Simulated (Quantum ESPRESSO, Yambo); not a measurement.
# WO3 (P4/nmm): Bethe-Salpeter spectra with Yambo, part 2 of 4

Aim: follow the lowest exciton of WO3 (P4/nmm) as the mesh is refined.

Quantum ESPRESSO 7.5 and Yambo 5.3.0; PBEsol and many-body steps on it, plane waves. Known limits of the many-body steps: not at the basis limit; no spin-orbit coupling; coarse k mesh; bindings not settled in the k mesh.

So far. Step 4 (Screening and self-energy, 2×2×4 mesh, 195 bands …): The gap on the mesh goes from 0.59 eV to 1.71 eV, a correction of +1.13 eV. Step 5 (Excitons): The lowest state lies at 1.036 eV, 0.685 eV under the direct gap.

The database entry behind the starting cell lists a temperature of 1200 K, so it need not match the best structure at ambient conditions.

## 6. Levels from G0W0

This step: Bethe-Salpeter equation on PBEsol with G0W0 levels, plane waves, norm-conserving pseudopotentials.

The input, bse4.in:

```
optics
bss
bse
em1s
dipoles
rim_cut
RandQpts= 1000000
RandGvec= 1 RL
Chimod= "HARTREE"
BSKmod= "SEX"
BSEmod= "resonant"
BSSmod= "d"
BSENGexx= 30 Ry
BSENGBlk= 6 Ry
% BSEQptR
 1 | 1 |
%
% BSEBands
 22 | 38 |
%
% BEnRange
 0 | 5 | eV
%
% BDmRange
 0.1 | 0.1 | eV
%
BEnSteps= 101
% BLongDir
 1 | 0 | 0 |
%
% BndsRnXs
 1 | 107 |
%
NGsBlkXs= 6 Ry
% LongDrXs
 1 | 1 | 1 |
%
KfnQPdb= "E < ./gw1/ndb.QP"
WRbsWF
```

Command:

```
$ OMP_NUM_THREADS=1 mpirun -n 4 yambo -F bse4.in -J bse4,bse3_W -C bse4 > bse4.log
```

Output:

```text
 Yambo, version 5.3.0

 [02] CORE Variables Setup
 =========================

  [... cell, symmetries and grids as in the set-up ...]

  [02.05] Energies & Occupations
  ==============================

  [X] === General ===
  [X] Electronic Temperature                        :  0.000000  0.000000 [eV K]
  [X] Bosonic    Temperature                        :  0.000000  0.000000 [eV K]
  [X] Finite Temperature mode                       : no
  [X] El. density                                   :  0.57836E+24 [cm-3]
  [X] Fermi Level                                   :  6.019309 [eV]

  [X] === Gaps and Widths ===
  [X] Conduction Band Min                           :  0.585794 [eV]
  [X] Valence Band Max                              :  0.000000 [eV]
  [X] Filled Bands                                  :   32
  [X] Empty Bands                                   :   33  195
  [X] Direct Gap                                    :  0.593576 [eV]
  [X] Direct Gap localized at k                     :  1
  [X] Indirect Gap                                  :  0.585794 [eV]
  [X] Indirect Gap between kpts                     :  3  1
  [X] Last valence band width                       :  1.413550 [eV]
  [X] 1st conduction band width                     :  3.319761 [eV]

 [03] Transferred momenta grid and indexing
 ==========================================

 IBZ Q-points                                      :   9
 BZ  Q-points                                      :  16

 K/Q-points units:
 rlu = crystal or reduced units; cc = cartesian coordinates; iku = interal k-units

 Q [1]          [rlu]:  0.000000  0.000000  0.000000
 Q [2]          [rlu]:  0.000000  0.000000  0.250000
 Q [3]          [rlu]:  0.000000  0.000000 -0.500000
[...]
[K+QP] === Gaps and Widths ===
  [K+QP] Conduction Band Min                        :  1.711762 [eV]
  [K+QP] Valence Band Max                           :  0.000000 [eV]
  [K+QP] Filled Bands                               :   32
  [K+QP] Empty Bands                                :   33  195
  [K+QP] Direct Gap                                 :  1.721423 [eV]
  [K+QP] Direct Gap localized at k                  :  1
  [K+QP] Indirect Gap                               :  1.711762 [eV]
  [K+QP] Indirect Gap between kpts                  :  3  1
  [K+QP] Last valence band width                    :  1.513262 [eV]
  [K+QP] 1st conduction band width                  :  3.594224 [eV]

  [coarse-grid] Minimum Bare Gap        [ev]:  0.585794
  [coarse-grid] Minimum Gap Correction  [ev]:  1.125968

  Eqp @ K [1]
  -75.06846 -75.06726 -39.39635 -39.39221 -39.36946 -39.36946 -39.29314 -39.29314
  -18.77448 -17.97645 -17.94244 -17.78180 -16.70273 -16.70273  -7.60635  -7.30043
  -6.058316 -4.470247 -4.470247 -3.666995 -3.305218 -3.305218 -3.007229 -3.008151
[...]
Eqp @ K [2]
[...]
Eqp @ K [3]
[...]
Eqp @ K [4]
[...]
Eqp @ K [5]
[...]
[... 3 further k-points ...]
  Eqp @ K [9]
[...]
16.27679  16.27679  16.44059  16.44059  18.04588  18.04588  19.22515  19.22515
   19.85343  19.85343  20.94830  20.94830  23.75279  23.75279  24.16017  24.16017

 [06] Dipoles
 ============

  [06.01] Setup: observables and procedures
  =========================================

  [WARNING] [r,Vnl^pseudo] included in position and velocity dipoles.

  [WARNING] In case H contains other non local terms, these are neglected

 [07] Static Dielectric Matrix
 =============================

    [08.01.05.02] Main kernel loop
    ==============================

    [08.01.05.03] Wave-Function Phases
    ==================================

    [BSE] WF phases found       :  31.90359 [o/o]

   [08.01.06] BSE solver(s) @q1
   ============================

   [08.01.07] Diago Solver @q1
   ===========================

 [11] Game Over & Game summary
```

Numbers from this step:

```
transitions in the window                                      : 1056
direct gap of the transition levels                            : 1.721 eV
lowest state                                                   : 1.038 eV
first strong exciton (over a fiftieth of the strongest listed) : 1.727 eV
binding of the lowest state below the direct gap               : 0.6836 eV
Coulomb term of one mesh cell                                  : 0.2721 eV
```

The lowest state lies at 1.038 eV, 0.684 eV under the direct gap.

The program warns that the window of bands cuts a degenerate level, which breaks the symmetry of states and spectrum.

## 7. Triplet (no exchange term)

This step: Bethe-Salpeter equation on PBEsol with a scissors shift, plane waves, norm-conserving pseudopotentials.

bse5.in, as its differences from bse4.in of step 6:

```diff
@@ -12,3 +12,3 @@
 BSSmod= "d"
-BSENGexx= 30 Ry
+BSENGexx= 1 RL
 BSENGBlk= 6 Ry
@@ -37,3 +37,5 @@
 %
-KfnQPdb= "E < ./gw1/ndb.QP"
+% KfnQP_E
+ 1.128 | 1.0 | 1.0 |
+%
 WRbsWF
```

Command:

```
$ OMP_NUM_THREADS=1 mpirun -n 4 yambo -F bse5.in -J bse5,bse3_W -C bse5 > bse5.log
```

Output:

```text
 Yambo, version 5.3.0

 [02] CORE Variables Setup
 =========================

  [... cell, symmetries and grids as in the set-up ...]

  [02.05] Energies & Occupations
  ==============================

  [X] === General ===
  [X] Electronic Temperature                        :  0.000000  0.000000 [eV K]
  [X] Bosonic    Temperature                        :  0.000000  0.000000 [eV K]
  [X] Finite Temperature mode                       : no
  [X] El. density                                   :  0.57836E+24 [cm-3]
  [X] Fermi Level                                   :  6.019309 [eV]

  [X] === Gaps and Widths ===
  [X] Conduction Band Min                           :  0.585794 [eV]
  [X] Valence Band Max                              :  0.000000 [eV]
  [X] Filled Bands                                  :   32
  [X] Empty Bands                                   :   33  195
  [X] Direct Gap                                    :  0.593576 [eV]
  [X] Direct Gap localized at k                     :  1
  [X] Indirect Gap                                  :  0.585794 [eV]
  [X] Indirect Gap between kpts                     :  3  1
  [X] Last valence band width                       :  1.413550 [eV]
  [X] 1st conduction band width                     :  3.319761 [eV]

 [03] Transferred momenta grid and indexing
 ==========================================

 IBZ Q-points                                      :   9
 BZ  Q-points                                      :  16

 K/Q-points units:
 rlu = crystal or reduced units; cc = cartesian coordinates; iku = interal k-units

 Q [1]          [rlu]:  0.000000  0.000000  0.000000
 Q [2]          [rlu]:  0.000000  0.000000  0.250000
 Q [3]          [rlu]:  0.000000  0.000000 -0.500000
[...]
[K+QP] === Gaps and Widths ===
  [K+QP] Conduction Band Min                        :  1.713794 [eV]
  [K+QP] Valence Band Max                           :  0.000000 [eV]
  [K+QP] Filled Bands                               :   32
  [K+QP] Empty Bands                                :   33  195
  [K+QP] Direct Gap                                 :  1.721576 [eV]
  [K+QP] Direct Gap localized at k                  :  1
  [K+QP] Indirect Gap                               :  1.713794 [eV]
  [K+QP] Indirect Gap between kpts                  :  3  1
  [K+QP] Last valence band width                    :  1.413550 [eV]
  [K+QP] 1st conduction band width                  :  3.319761 [eV]

  [coarse-grid] Minimum Bare Gap        [ev]:  0.585794
  [coarse-grid] Minimum Gap Correction  [ev]:  1.128000

  Eqp @ K [1]
  -74.70809 -74.70690 -39.03598 -39.03185 -39.00910 -39.00910 -38.93277 -38.93277
  -18.41412 -17.61609 -17.58208 -17.42144 -16.34237 -16.34237  -7.24598  -6.94007
  -5.697952 -4.109882 -4.109882 -3.306630 -2.944853 -2.944853 -2.720244 -2.720244
[...]
Eqp @ K [2]
[...]
Eqp @ K [3]
[...]
Eqp @ K [4]
[...]
Eqp @ K [5]
[...]
[... 3 further k-points ...]
  Eqp @ K [9]
[...]
15.95143  15.95143  16.11523  16.11523  17.72052  17.72052  18.89979  18.89979
   19.52807  19.52807  20.62294  20.62294  23.42743  23.42743  23.83481  23.83481

 [06] Dipoles
 ============

  [06.01] Setup: observables and procedures
  =========================================

  [WARNING] [r,Vnl^pseudo] included in position and velocity dipoles.

  [WARNING] In case H contains other non local terms, these are neglected

 [07] Static Dielectric Matrix
 =============================

    [08.01.05.02] Main kernel loop
    ==============================

    [08.01.05.03] Wave-Function Phases
    ==================================

    [BSE] WF phases found       :  31.90359 [o/o]

   [08.01.06] BSE solver(s) @q1
   ============================

   [08.01.07] Diago Solver @q1
   ===========================

 [11] Game Over & Game summary
```

The lowest triplet lies at 1.011 eV; without spin-orbit coupling triplets are dark, so no spectrum is read.

The program warns that the window of bands cuts a degenerate level, which breaks the symmetry of states and spectrum.

## 8. Field along z

The input, bse6.in:

```
optics
bss
bse
em1s
dipoles
rim_cut
RandQpts= 1000000
RandGvec= 1 RL
Chimod= "HARTREE"
BSKmod= "SEX"
BSEmod= "resonant"
BSSmod= "h"
BSENGexx= 30 Ry
BSENGBlk= 6 Ry
% BSEQptR
 1 | 1 |
%
% BSEBands
 17 | 40 |
%
% BEnRange
 0 | 7 | eV
%
% BDmRange
 0.1 | 0.1 | eV
%
BEnSteps= 141
% BLongDir
 0 | 0 | 1 |
%
% BndsRnXs
 1 | 107 |
%
NGsBlkXs= 6 Ry
% LongDrXs
 1 | 1 | 1 |
%
% KfnQP_E
 1.128 | 1.0 | 1.0 |
%
BSHayTrs= -0.02
```

Command:

```
$ OMP_NUM_THREADS=1 mpirun -n 4 yambo -F bse6.in -J bse6,bse3_W -C bse6 > bse6.log
```

Output:

```text
 Yambo, version 5.3.0

 [02] CORE Variables Setup
 =========================

  [... cell, symmetries and grids as in the set-up ...]

  [02.05] Energies & Occupations
  ==============================

  [X] === General ===
  [X] Electronic Temperature                        :  0.000000  0.000000 [eV K]
  [X] Bosonic    Temperature                        :  0.000000  0.000000 [eV K]
  [X] Finite Temperature mode                       : no
  [X] El. density                                   :  0.57836E+24 [cm-3]
[...]
============================

   [08.01.07] Haydock Solver in the optics basis @q1 using the hermitian scheme
   ============================================================================

   Accuracy (requested)      : -0.020000 [o/o]

   [WARNING] [EPS_extend] Possible inaccuracy in the EPS prolungation

   [WARNING] [EPS_extend] Possible inaccuracy in the EPS prolungation

   [WARNING] [EPS_extend] Possible inaccuracy in the EPS prolungation

[...]
[WARNING] [EPS_extend] Possible inaccuracy in the EPS prolungation

   [WARNING] [EPS_extend] Possible inaccuracy in the EPS prolungation
   Iterations                :  163

 [11] Game Over & Game summary
```

Numbers from this step:

| Quantity | Value |
| --- | --- |
| transitions in the window | 2048 |
| direct gap of the transition levels | 1.722 eV |

## 9. Beyond Tamm-Dancoff

The input, bse7.in:

```
optics
bss
bse
em1s
dipoles
rim_cut
RandQpts= 1000000
RandGvec= 1 RL
Chimod= "HARTREE"
BSKmod= "SEX"
BSEmod= "coupling"
BSSmod= "d"
BSENGexx= 30 Ry
BSENGBlk= 6 Ry
% BSEQptR
 1 | 1 |
%
% BSEBands
 22 | 38 |
%
% BEnRange
 0 | 5 | eV
%
% BDmRange
 0.1 | 0.1 | eV
%
BEnSteps= 101
% BLongDir
 1 | 0 | 0 |
%
% BndsRnXs
 1 | 107 |
%
NGsBlkXs= 6 Ry
% LongDrXs
 1 | 1 | 1 |
%
% KfnQP_E
 1.128 | 1.0 | 1.0 |
%
WRbsWF
```

Command:

```
$ OMP_NUM_THREADS=1 mpirun -n 4 yambo -F bse7.in -J bse7,bse3_W -C bse7 > bse7.log
```

Output:

```text
 Yambo, version 5.3.0

 [02] CORE Variables Setup
 =========================

  [... cell, symmetries and grids as in the set-up ...]

  [02.05] Energies & Occupations
  ==============================

  [X] === General ===
  [X] Electronic Temperature                        :  0.000000  0.000000 [eV K]
  [X] Bosonic    Temperature                        :  0.000000  0.000000 [eV K]
  [X] Finite Temperature mode                       : no
  [X] El. density                                   :  0.57836E+24 [cm-3]
[...]
=========================================

  [WARNING] [r,Vnl^pseudo] included in position and velocity dipoles.

  [WARNING] In case H contains other non local terms, these are neglected

 [07] Static Dielectric Matrix
 =============================

    [08.01.05.02] Main kernel loop
    ==============================

    [08.01.05.03] Wave-Function Phases
    ==================================

    [BSE] WF phases found       :  31.90359 [o/o]

   [08.01.06] BSE solver(s) @q1
   ============================

   [08.01.07] Diago Solver @q1
   ===========================

   [WARNING] Parallel non-herm diag not yet implemented. Switching to LK

 [11] Game Over & Game summary
```

Numbers from this step:

| Property | Result |
| --- | --- |
| transitions in the window | 1056 |
| direct gap of the transition levels | 1.722 eV |
| lowest state | 1.037 eV |
| first strong exciton (over a fiftieth of the strongest listed) | 1.704 eV |
| binding of the lowest state below the direct gap | 0.6846 eV |
| Coulomb term of one mesh cell | 0.2721 eV |

The lowest state lies at 1.037 eV, 0.685 eV under the direct gap.

The program warns that the window of bands cuts a degenerate level, which breaks the symmetry of states and spectrum.

## 10. Finite momentum (q 2)

bse8.in, as its differences from bse7.in of step 9:

```diff
@@ -10,3 +10,3 @@
 BSKmod= "SEX"
-BSEmod= "coupling"
+BSEmod= "resonant"
 BSSmod= "d"
@@ -15,6 +15,6 @@
 % BSEQptR
- 1 | 1 |
+ 2 | 2 |
 %
 % BSEBands
- 22 | 38 |
+ 23 | 38 |
 %
```

Command:

```
$ OMP_NUM_THREADS=1 mpirun -n 4 yambo -F bse8.in -J bse8,bse3_W -C bse8 > bse8.log
```

Output:

```text
 Yambo, version 5.3.0

 [02] CORE Variables Setup
 =========================

  [... cell, symmetries and grids as in the set-up ...]

  [02.05] Energies & Occupations
  ==============================

  [X] === General ===
  [X] Electronic Temperature                        :  0.000000  0.000000 [eV K]
  [X] Bosonic    Temperature                        :  0.000000  0.000000 [eV K]
  [X] Finite Temperature mode                       : no
  [X] El. density                                   :  0.57836E+24 [cm-3]
[...]
[06] Dipoles
 ============

  [06.01] Setup: observables and procedures
  =========================================

  [WARNING] [r,Vnl^pseudo] included in position and velocity dipoles.

  [WARNING] In case H contains other non local terms, these are neglected

 [07] Static Dielectric Matrix
 =============================

    [08.01.05.02] Main kernel loop
    ==============================

    [08.01.05.03] Wave-Function Phases
    ==================================

    [BSE] WF phases found       :  32.37847 [o/o]

   [08.01.06] BSE solver(s) @q2
   ============================

   [08.01.07] Diago Solver @q2
   ===========================

 [11] Game Over & Game summary
```

This step gave:

```
transitions in the window                                      : 960
lowest state                                                   : 1.038 eV
first strong exciton (over a fiftieth of the strongest listed) : 1.038 eV
```

The lowest state lies at 1.038 eV.

The ε₂ has structure finer than the step of the table below, so its rows give means over 0.5 eV, whole bins alone (the curve runs from 0 to 5 eV). Peaks (eV: height): BSE 3.55: 1.02; no electron-hole interaction 3.70: 1.76, 4.25: 1.67.

Longitudinal response along q; broadening 0.1 eV; transition window only; momentum transfer q number 2. Limits: finite bands, cutoff and mesh; no spin-orbit coupling; coarse k mesh; exciton not shown settled in the k mesh. ε₂ against photon energy; means over each step:

```tsv
photon energy (eV)	BSE	no electron-hole interaction
0.5	0.0115	0.0193
1.0	0.0139	0.0239
1.5	0.0175	0.0308
2.0	0.0234	0.0419
2.5	0.0365	0.0636
3.0	0.107	0.134
3.5	0.654	1.06
4.0	0.139	0.993
4.5	0.211	0.757
```

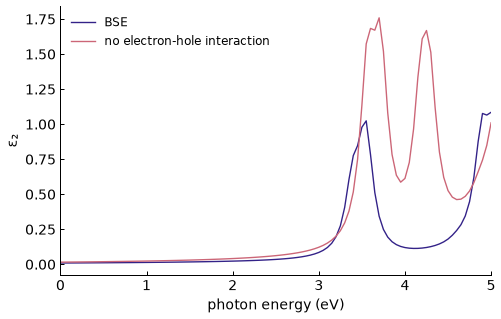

ε₂ against photon energy.

The program warns that the window of bands cuts a degenerate level, which breaks the symmetry of states and spectrum.

## 11. Finite momentum (q 3)

bse9.in, as its differences from bse8.in of step 10:

```diff
@@ -15,3 +15,3 @@
 % BSEQptR
- 2 | 2 |
+ 3 | 3 |
 %
```

Command:

```
$ OMP_NUM_THREADS=1 mpirun -n 4 yambo -F bse9.in -J bse9,bse3_W -C bse9 > bse9.log
```

Output:

```text
 Yambo, version 5.3.0

 [02] CORE Variables Setup
 =========================

  [... cell, symmetries and grids as in the set-up ...]

  [02.05] Energies & Occupations
  ==============================

  [X] === General ===
  [X] Electronic Temperature                        :  0.000000  0.000000 [eV K]
  [X] Bosonic    Temperature                        :  0.000000  0.000000 [eV K]
  [X] Finite Temperature mode                       : no
  [X] El. density                                   :  0.57836E+24 [cm-3]
[...]
[06] Dipoles
 ============

  [06.01] Setup: observables and procedures
  =========================================

  [WARNING] [r,Vnl^pseudo] included in position and velocity dipoles.

  [WARNING] In case H contains other non local terms, these are neglected

 [07] Static Dielectric Matrix
 =============================

    [08.01.05.02] Main kernel loop
    ==============================

    [08.01.05.03] Wave-Function Phases
    ==================================

    [BSE] WF phases found       :  32.37847 [o/o]

   [08.01.06] BSE solver(s) @q3
   ============================

   [08.01.07] Diago Solver @q3
   ===========================

 [11] Game Over & Game summary
```

This step gave:

```yaml
transitions_in_the_window: 960
lowest_state: 1.038 eV
first_strong_exciton_over_a_fiftieth_of_the_strongest_listed: 2.746 eV
```

The lowest state lies at 1.038 eV.

The ε₂ has structure finer than the step of the table below, so its rows give means over 0.5 eV, whole bins alone (the curve runs from 0 to 5 eV). Peaks (eV: height): BSE 2.90: 0.380, 4.75: 1.52; no electron-hole interaction 3.10: 0.536, 4.90: 2.34.

Longitudinal response along q; broadening 0.1 eV; transition window only; momentum transfer q number 3. Limits: finite bands, cutoff and mesh; no spin-orbit coupling; coarse k mesh; exciton not shown settled in the k mesh. The ε₂ by photon energy; means over each step:

```tsv
photon energy (eV)	BSE	no electron-hole interaction
0.5	0.00719	0.0115
1.0	0.00893	0.0143
1.5	0.0120	0.0188
2.0	0.0197	0.0277
2.5	0.110	0.0690
3.0	0.224	0.403
3.5	0.0459	0.102
4.0	0.0716	0.111
4.5	0.611	0.435
```

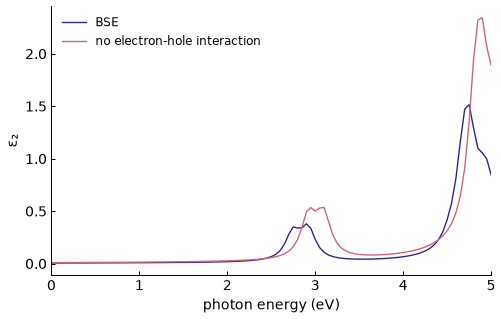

ε₂, plotted against photon energy.

The program warns that the window of bands cuts a degenerate level, which breaks the symmetry of states and spectrum.

[end of part 2 of 4]

[Paths, hosts, dates, memory and timing lines, banners, echoed tables and standing remarks are left out of the program output.]

[Logs are printed without paths, hosts, clocks, repeated set-up lines and the standing remarks that a program may print on its own settings, such as how far it seeks lower states.]

[Runs of the session that timed out or met a known fault of the program may be left out.]

[Hosts, paths, dates, database ids (printed as entryN), source tags and the programs' standing remarks are cut or masked in the printed files.]
